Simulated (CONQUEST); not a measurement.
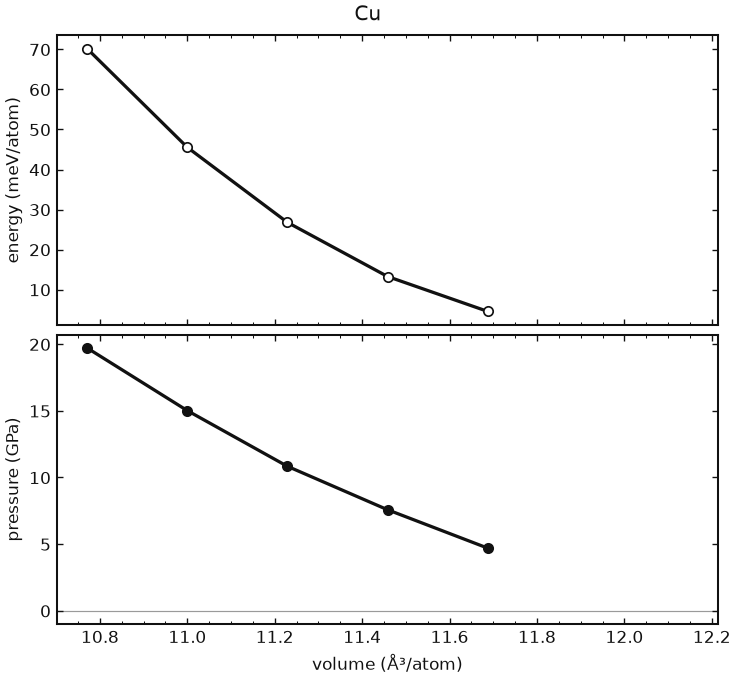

The plot gives the computed energy and pressure against volume for Cu, space group I4/mmm (No. 139).

Cell as given: a = 2.752 Å, b = 2.886 Å, c = 2.886 Å, α = 90.00°, β = 90.00°, γ = 90.00°; 2 atoms.

Computed with CONQUEST 1.3: DFT in numerical atomic orbitals with pseudopotentials, no spin polarisation; energies at scaled volumes of the given cell, shape and fractions fixed, counted from the fit's minimum, third-order Birch-Murnaghan fit. Level: PBE.

```json
{"setting": "k mesh", "value": "10×9×9"}
{"setting": "occupations", "value": "Fermi–Dirac"}
{"setting": "smearing width", "value": "0.05 eV"}
{"setting": "potentials", "value": "PseudoDojo NC PBE"}
{"setting": "program settings", "value": "basis DZP, grid points 32,32,32"}
```

The points at volume 11.92 Å³/atom and 12.15 Å³/atom are left out of the plot. What values does the calculation give there?

| volume (Å³/atom) | energy (meV/atom) | pressure (GPa) |
| --- | --- | --- |
| 11.92 | 0.95 | 1.54 |
| 12.15 | 0.22 | −0.64 |

Keep in mind: shape and atomic fractions are frozen while scaling, which makes layered, chain and framework solids too stiff.

The PBE equation of state behind this took 9.6 min on one thread of Intel Xeon Platinum 8559C (Emerald Rapids). The host was shared, so the time is rough.
